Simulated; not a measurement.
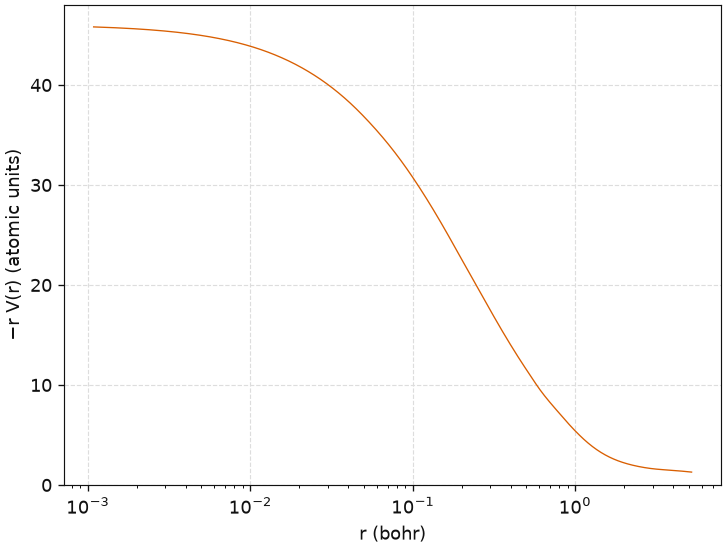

The palladium ion Pd⁺; electrons: [Kr] 4d9 (high spin). Computed with the in-house radial solver: non-relativistic Kohn-Sham, PBE, spin-polarised, spherical densities, point nucleus.

The plot shows the screened charge −r V(r) of the Kohn-Sham potential of spin up.

Question: Read the plot.

Answer: Close to the nucleus it reaches 45.8, near the nuclear charge 46. It falls through 23.5, midway between the nuclear and the ionic charge, at r = 0.19 bohr, and stands at 1.28 at the end of the plot (r = 5.2 bohr); the net charge is +1. The exact potential would level off one unit above the net charge.

Time and hardware: the run behind this took 0.23 s of wall time on one thread of Arm Neoverse N1. The host was shared with other jobs.
